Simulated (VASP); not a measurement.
# InSe: the band gap up a ladder of functionals, part 5 of 6

Aim: the band gap of InSe at many levels of theory on one cell, with the cost of each. LASPH is on for some levels and off for others; the table marks which. The start is a computed cell from the Materials Project.

VASP 6.6.1, plane waves and PAW; the level of theory is named at each step.

So far, least gap on mesh and path (eV): step 2 (bands, level LDA, k 4×4×1) 0.503; step 6 (bands, level AM05, k 4×4×1) 0.697; step 7 (bands, level BLYP, k 4×4×1) 0.661; step 9 (bands, level HSE06, k 4×4×1) 1.49; step 10 (bands, level r2SCAN0, k 4×4×1) 2.37.

### 11. Bands with PBE0, k 4×4×1

This step: PBE0; plane waves and PAW (In_d, Se) (VASP 6.6.1).

PBE0 keeps a quarter of exact exchange at all ranges; it tends to overshoot small gaps.

INCAR

```
SYSTEM = InSe
PREC = Accurate
ENCUT = 400
EDIFF = 1E-06
NELM = 100
ISMEAR = 0
SIGMA = 0.02
LREAL = .FALSE.
ALGO = Normal
LHFCALC = .TRUE.
AEXX = 0.25
GGA = PE
LASPH = .TRUE.
NBANDS = 47
PRECFOCK = Fast
HFRCUT = -1
LORBIT = 11
LWAVE = .FALSE.
LCHARG = .FALSE.
KPAR = 2
```

POSCAR

```
InSe
1.0
    4.0473293151      0.0000000000      0.0000000000
   -2.0236646576      3.5050900044      0.0000000000
    0.0000000000      0.0000000000     18.0520649100
In Se
4 4
Direct
    0.0000000000      0.0000000000      0.5773936800
    0.0000000000      0.0000000000      0.4226063200
    0.3333333300      0.6666666700      0.9226095100
    0.3333333300      0.6666666700      0.0773904900
    0.6666666700      0.3333333300      0.8530000700
    0.6666666700      0.3333333300      0.1469999300
    0.3333333300      0.6666666700      0.6470157200
    0.3333333300      0.6666666700      0.3529842800
```

KPOINTS

```
Automatic mesh
0
Gamma
4 4 1
0 0 0
```

KPOINTS_OPT

```
Line mode
6
Line-mode
Reciprocal
  0.00000000   0.00000000   0.00000000 GAMMA
  0.50000000   0.00000000   0.00000000 M

  0.50000000   0.00000000   0.00000000 M
  0.33333333   0.33333333   0.00000000 K

  0.33333333   0.33333333   0.00000000 K
  0.00000000   0.00000000   0.00000000 GAMMA

  0.00000000   0.00000000   0.00000000 GAMMA
  0.00000000   0.00000000   0.50000000 A

  0.00000000   0.00000000   0.50000000 A
  0.50000000   0.00000000   0.50000000 L

  0.50000000   0.00000000   0.50000000 L
  0.33333333   0.33333333   0.50000000 H

  0.33333333   0.33333333   0.50000000 H
  0.00000000   0.00000000   0.50000000 A

  0.50000000   0.00000000   0.50000000 L
  0.50000000   0.00000000   0.00000000 M

  0.33333333   0.33333333   0.00000000 K
  0.33333333   0.33333333   0.50000000 H
```

PAW data sets: In_d and Se (PBE family, release 64).

Command:

```
mpirun -np 8 vasp_std
```

Numbers of over 12 decimals in the logs are rounded to 6 here.

The program printed:

```text
[banner, memory and clock lines left out]
running    8 mpi-ranks, on    1 nodes
[...]
[... a notice as in an earlier step ...]

 LDA part: xc-table for (Slater+PW92), standard interpolation
 [... a notice as in an earlier step ...]

 found WAVECAR, reading the header
  number of bands has changed, file:    47 present:    48
  trying to continue reading WAVECAR, but it might fail
 POSCAR, INCAR and KPOINTS ok, starting setup
[...]
HFRCUT set to (new)   9.926786
 reading WAVECAR
 random initialization beyond band           47
 the WAVECAR file was read successfully
 initial charge from wavefunction
 entering main loop
       N       E                     dE             d eps       ncg     rms          rms(c)
DAV:   1    -0.375689542320E+02   -0.37569E+02   -0.25434E+00   480   0.147E+01    0.647E+00
DAV:   2    -0.376232321193E+02   -0.54278E-01   -0.37765E-01   424   0.305E+00    0.668E+00
DAV:   3    -0.376131790114E+02    0.10053E-01   -0.49034E-02   560   0.139E+00    0.621E+00
[...]
1 F= -.37612080E+02 E0= -.37612080E+02  d E =-.995533E-21
 Start KPOINTS_OPT (optional k-point list driver)
k-point batch [1-4\54]
       N       E                     dE             ncg
DAV:   1     0.953428460341E+03   -0.85756E+03      384
DAV:   2    -0.208905583386E+04   -0.30425E+04      384
DAV:   3    -0.258444929741E+04   -0.49539E+03      456
DAV:   4    -0.262861812627E+04   -0.44169E+02      440
DAV:   5    -0.263026749767E+04   -0.16494E+01      512
DAV:   6    -0.263033337888E+04   -0.65881E-01      576
DAV:   7    -0.263033526391E+04   -0.18850E-02      592
DAV:   8    -0.263033529824E+04   -0.34330E-04      568
DAV:   9    -0.263033529878E+04   -0.54445E-06      320
[...]
k-point batch [53-54\54]
       N       E                     dE             ncg
DAV:   1     0.461648460768E+04   -0.39457E+04      192
DAV:   2     0.311247285547E+04   -0.15040E+04      192
DAV:   3     0.288461945620E+04   -0.22785E+03      224
DAV:   4     0.286793087009E+04   -0.16689E+02      208
DAV:   5     0.286725288213E+04   -0.67799E+00      248
DAV:   6     0.286722187683E+04   -0.31005E-01      296
DAV:   7     0.286722136837E+04   -0.50846E-03      304
DAV:   8     0.286722135896E+04   -0.94079E-05      272
DAV:   9     0.286722135869E+04   -0.26484E-06      160
```

It took 17 min on 8 MPI ranks of Intel Xeon 6975P-C (Granite Rapids), shared host; peak memory 2.4 GiB; 2.3 h of CPU time.

From OUTCAR (step 11):

```text
 POSITION                                       TOTAL-FORCE (eV/Angst)
 -----------------------------------------------------------------------------------
      0.00000      0.00000     10.42315        -0.000000      0.000000      0.088703
      0.00000      0.00000      7.62892        -0.000000      0.000000     -0.088703
     -0.00000      2.33673     16.65501         0.000000     -0.000000     -0.087420
     -0.00000      2.33673      1.39706         0.000000      0.000000      0.087420
      2.02366      1.16836     15.39841        -0.000000     -0.000000      0.076413
      2.02366      1.16836      2.65365        -0.000000      0.000000     -0.076413
     -0.00000      2.33673     11.67997         0.000000     -0.000000     -0.076800
     -0.00000      2.33673      6.37210         0.000000     -0.000000      0.076800
 -----------------------------------------------------------------------------------
    total drift:                                0.000305     -0.000216     -0.000001

  FREE ENERGIE OF THE ION-ELECTRON SYSTEM (eV)
  ---------------------------------------------------
  free  energy   TOTEN  =       -37.6120802780 eV

  energy  without entropy=      -37.6120802780  energy(sigma->0) =      -37.61208028

[... 2 parts as in an earlier step ...]

[... 1 further part left out ...]
[key lines of the parts left out:]
E-fermi :   2.3772
```

The electronic bands at the labelled points (eV, zero at the valence-band top; v1 is the highest filled band, c1 the lowest empty one):

```csv
point,v4,v3,v2,v1,c1,c2,c3,c4
Γ,-1.11,-1.11,-0.99,0.00,2.12,2.93,3.70,3.76
M,-2.18,-2.12,-1.56,-1.43,2.97,3.17,3.21,3.41
K,-2.04,-2.02,-1.66,-1.63,3.37,3.38,4.19,4.24
Γ,-1.11,-1.11,-0.99,0.00,2.12,2.93,3.70,3.76
A,-1.13,-1.13,-0.52,-0.51,2.55,2.57,3.74,3.75
L,-2.16,-2.16,-1.49,-1.45,2.94,3.00,3.36,3.48
H,-2.11,-2.03,-1.66,-1.58,3.34,3.39,4.18,4.26
A,-1.13,-1.13,-0.52,-0.51,2.55,2.57,3.74,3.75
jump to L,-2.16,-2.16,-1.49,-1.45,2.94,3.00,3.36,3.48
M,-2.18,-2.12,-1.56,-1.43,2.97,3.17,3.21,3.41
jump to K,-2.04,-2.02,-1.66,-1.63,3.37,3.38,4.19,4.24
H,-2.11,-2.03,-1.66,-1.58,3.34,3.39,4.18,4.26
```

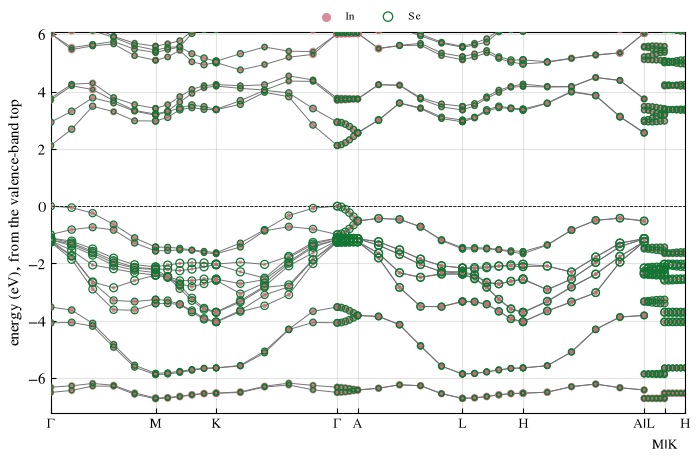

Electronic bands along the path; dots are coloured as in the legend, and their area grows with the weight.

The gap is 2.12 eV, direct at Γ. Against LDA that is +1.61 eV; this run took 25 times the core time, on fewer points of the path.

### 12. Bands with PBEsol + SOC

This step: PBEsol, spin-orbit coupling; plane waves and PAW (In_d, Se) (VASP 6.6.1).

Spin-orbit coupling needs spinors and the noncollinear program, where each band holds one electron.

INCAR

```
SYSTEM = InSe
PREC = Accurate
ENCUT = 400
EDIFF = 1E-06
NELM = 100
ISMEAR = 0
SIGMA = 0.02
LREAL = .FALSE.
ALGO = Normal
GGA = PS
LNONCOLLINEAR = .TRUE.
MAGMOM = 0 0 0 0 0 0 0 0 0 0 0 0 0 0 0 0 0 0 0 0 0 0 0 0
NBANDS = 94
GGA_COMPAT = .FALSE.
LASPH = .TRUE.
LSORBIT = .TRUE.
LORBIT = 11
LWAVE = .FALSE.
LCHARG = .FALSE.
KPAR = 2
NCORE = 4
```

POSCAR is that of step 11.

KPOINTS

```
Automatic mesh
0
Gamma
5 5 1
0 0 0
```

Changes to KPOINTS_OPT since step 11:

```diff
@@ -1,3 +1,3 @@
 Line mode
-6
+12
 Line-mode
```

Command:

```
mpirun -np 8 vasp_ncl
```

The program printed:

```text
[... set-up lines as in an earlier step ...]
 entering main loop
       N       E                     dE             d eps       ncg     rms          rms(c)
DAV:   1     0.746784003992E+03    0.74678E+03   -0.28503E+04  1316   0.147E+03
DAV:   2     0.956290925157E+02   -0.65115E+03   -0.63172E+03  1340   0.411E+02
DAV:   3    -0.217820340126E+02   -0.11741E+03   -0.11217E+03  1516   0.196E+02
DAV:   4    -0.317983876803E+02   -0.10016E+02   -0.98687E+01  1568   0.552E+01
[...]
DAV:  14    -0.313200592380E+02   -0.58456E-05   -0.63853E-06  1344   0.107E-02    0.469E-03
DAV:  15    -0.313200602960E+02   -0.10581E-05   -0.92676E-07  1096   0.117E-02    0.174E-03
DAV:  16    -0.313200609262E+02   -0.63013E-06   -0.12017E-06  1056   0.624E-03
   1 F= -.31320061E+02 E0= -.31320061E+02  d E =-.164355E-12  mag=     0.0000    -0.0000     0.0000
 Start KPOINTS_OPT (optional k-point list driver)
k-point batch [1-7\108]
       N       E                     dE             ncg
DAV:   1     0.195210315070E+04   -0.13144E+03     1324
DAV:   2    -0.261385943155E+04   -0.45660E+04     1316
DAV:   3    -0.351438528565E+04   -0.90053E+03     1618
DAV:   4    -0.358746755593E+04   -0.73082E+02     1592
[...]
DAV:   8    -0.359039710590E+04   -0.11059E-03     2024
DAV:   9    -0.359039711111E+04   -0.52146E-05     1608
DAV:  10    -0.359039711133E+04   -0.21361E-06     1080
[...]
k-point batch [106-108\108]
       N       E                     dE             ncg
DAV:   1     0.927829379477E+04   -0.57773E+04      564
DAV:   2     0.734165271390E+04   -0.19366E+04      580
DAV:   3     0.700763219508E+04   -0.33402E+03      662
DAV:   4     0.698068182202E+04   -0.26950E+02      672
[...]
DAV:   8     0.697952398762E+04   -0.56575E-04      888
DAV:   9     0.697952398492E+04   -0.27012E-05      704
DAV:  10     0.697952398480E+04   -0.11696E-06      416
```

It took 4.9 min on 8 MPI ranks; peak memory 3 GiB; 39 min of CPU time.

From OUTCAR (step 12):

```text
  Total       -1.2943681     -1.2943681     -0.8616025      0.0000000     -0.0000000     -0.0000000
  in kB       -8.0979255     -8.0979255     -5.3904239      0.0000000     -0.0000000     -0.0000000
  external PRESSURE =      -7.1954249 kB  Pullay stress =       0.0000000 kB

 POSITION                                       TOTAL-FORCE (eV/Angst)
 -----------------------------------------------------------------------------------
      0.00000      0.00000     10.42315        -0.000000     -0.000000     -0.088225
      0.00000      0.00000      7.62892        -0.000000     -0.000000      0.088225
     -0.00000      2.33673     16.65501        -0.000000      0.000000      0.090304
     -0.00000      2.33673      1.39706        -0.000000      0.000000     -0.090304
      2.02366      1.16836     15.39841        -0.000000     -0.000000     -0.029734
      2.02366      1.16836      2.65365        -0.000000     -0.000000      0.029734
     -0.00000      2.33673     11.67997         0.000000     -0.000000      0.029438
     -0.00000      2.33673      6.37210         0.000000     -0.000000     -0.029438
 -----------------------------------------------------------------------------------
    total drift:                                0.000018     -0.000010      0.000000

  FREE ENERGIE OF THE ION-ELECTRON SYSTEM (eV)
  ---------------------------------------------------
  free  energy   TOTEN  =       -31.3200609262 eV

  energy  without entropy=      -31.3200609262  energy(sigma->0) =      -31.32006093

 magnetization (x)
# of ion       s       p       d       tot
------------------------------------------
    1        0.000  -0.000   0.000   0.000
    2       -0.000   0.000   0.000   0.000
    3        0.000  -0.000   0.000  -0.000
    4        0.000   0.000  -0.000   0.000
    5        0.000   0.000   0.000   0.000
    6        0.000  -0.000  -0.000  -0.000
    7       -0.000   0.000   0.000  -0.000
    8        0.000   0.000  -0.000   0.000
--------------------------------------------------
tot          0.000   0.000   0.000   0.000

 magnetization (y)
# of ion       s       p       d       tot
------------------------------------------
    1        0.000   0.000   0.000   0.000
    2        0.000   0.000   0.000   0.000
    3        0.000   0.000   0.000   0.000
    4        0.000   0.000   0.000   0.000
    5        0.000   0.000   0.000   0.000
    6        0.000   0.000   0.000   0.000
    7        0.000   0.000   0.000   0.000
    8        0.000   0.000   0.000   0.000
--------------------------------------------------
tot          0.000   0.000   0.000   0.000

 magnetization (z)
# of ion       s       p       d       tot
------------------------------------------
    1       -0.000   0.000   0.000  -0.000
    2        0.000   0.000  -0.000   0.000
    3        0.000  -0.000  -0.000   0.000
    4        0.000   0.000  -0.000   0.000
    5        0.000   0.000   0.000   0.000
    6        0.000  -0.000   0.000  -0.000
    7        0.000  -0.000   0.000  -0.000
    8        0.000  -0.000   0.000  -0.000
--------------------------------------------------
tot          0.000  -0.000   0.000   0.000

[... 1 part as in an earlier step ...]

[... 2 further parts left out ...]
[key lines of the parts left out:]
E-fermi :   3.0355
```

LASPH is switched on together with spin-orbit coupling, so the change from the scalar run holds both.

Electronic bands along the path, in eV, zero at the valence-band top; v1 is the highest filled band, c1 the lowest empty one:

| point | v4 | v3 | v2 | v1 | c1 | c2 | c3 | c4 |
| --- | --- | --- | --- | --- | --- | --- | --- | --- |
| Γ | -0.84 | -0.84 | 0.00 | 0.00 | 0.60 | 0.60 | 1.40 | 1.40 |
| M | -1.47 | -1.47 | -1.35 | -1.35 | 1.60 | 1.60 | 1.62 | 1.62 |
| K | -1.63 | -1.60 | -1.54 | -1.51 | 2.03 | 2.05 | 2.05 | 2.06 |
| Γ | -0.84 | -0.84 | 0.00 | 0.00 | 0.60 | 0.60 | 1.40 | 1.40 |
| A | -0.56 | -0.56 | -0.55 | -0.55 | 1.08 | 1.08 | 1.10 | 1.10 |
| L | -1.41 | -1.41 | -1.37 | -1.37 | 1.51 | 1.51 | 1.59 | 1.59 |
| H | -1.63 | -1.54 | -1.53 | -1.46 | 2.00 | 2.02 | 2.06 | 2.07 |
| A | -0.56 | -0.56 | -0.55 | -0.55 | 1.08 | 1.08 | 1.10 | 1.10 |
| jump to L | -1.41 | -1.41 | -1.37 | -1.37 | 1.51 | 1.51 | 1.59 | 1.59 |
| M | -1.47 | -1.47 | -1.35 | -1.35 | 1.60 | 1.60 | 1.62 | 1.62 |
| jump to K | -1.63 | -1.60 | -1.54 | -1.51 | 2.03 | 2.05 | 2.05 | 2.06 |
| H | -1.63 | -1.54 | -1.53 | -1.46 | 2.00 | 2.02 | 2.06 | 2.07 |

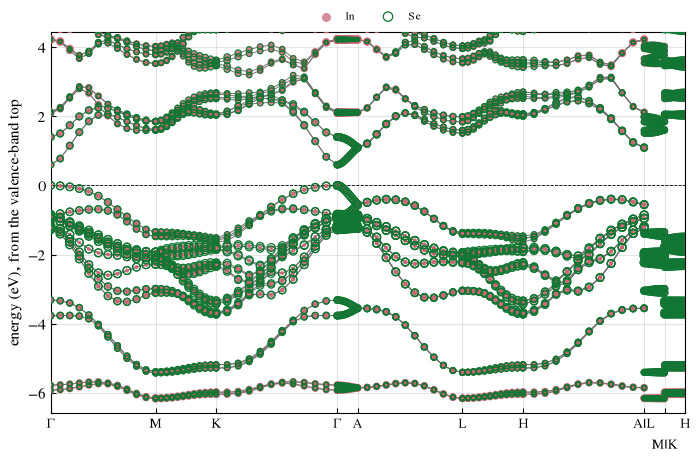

Electronic bands along the path; dots are coloured as in the legend, and their area grows with the weight.

The gap is 0.60 eV, direct at Γ. Against PBEsol that is -0.02 eV, on another mesh; this run took 7.2 times the core time.

(Part 5 of 6 ends here.)

[Lines on the potential files, build, host, timing and source positions are cut from VASP's logs without a mark.]

[Logs are printed without paths, hosts, clocks, repeated set-up lines and the standing remarks that a program may print on its own settings, such as how far it seeks lower states.]

[Hosts, paths, dates, database ids (printed as entryN), source tags and the programs' standing remarks are cut or masked in the printed files.]

[A measured line is paired with the nearest computed mode of its activity, which favours agreement.]

[In band tables of VASP the shares of atoms and orbitals are scaled to a sum of 1 inside the atoms' spheres.]
